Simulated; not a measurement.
# How the atoms sit in SrBi₂O₄

SrBi₂O₄ in the monoclinic space group C2/m, with a = 19.273 Å, b = 4.323 Å, c = 6.129 Å and β = 95.2°. The picture shows the structure after relaxing cell and atoms with PBEsol.

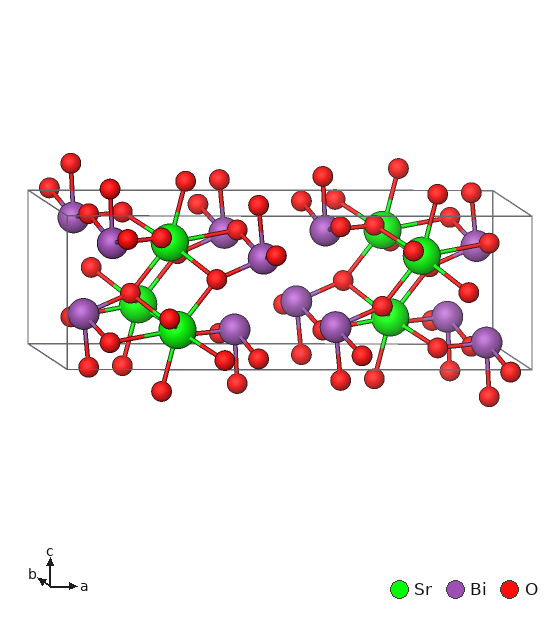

Thin lines mark the conventional cell. Atoms beyond the cell are drawn where they complete the neighbours of those inside.

**How many O atoms surround each Sr, and how far away?** Seven O, 2.48–2.79 Å away.

**How many O atoms surround each Bi, and how far away?** Four O, 2.02–2.28 Å away.

The run says nothing on whether this crystal structure is the stable one.

Run time: 5 min on 4 threads of Arm Neoverse V2, shared host (cell relaxation, PBEsol, SrBi2O4, 14 atoms, k-mesh 6×6×4, cutoff 420 eV).
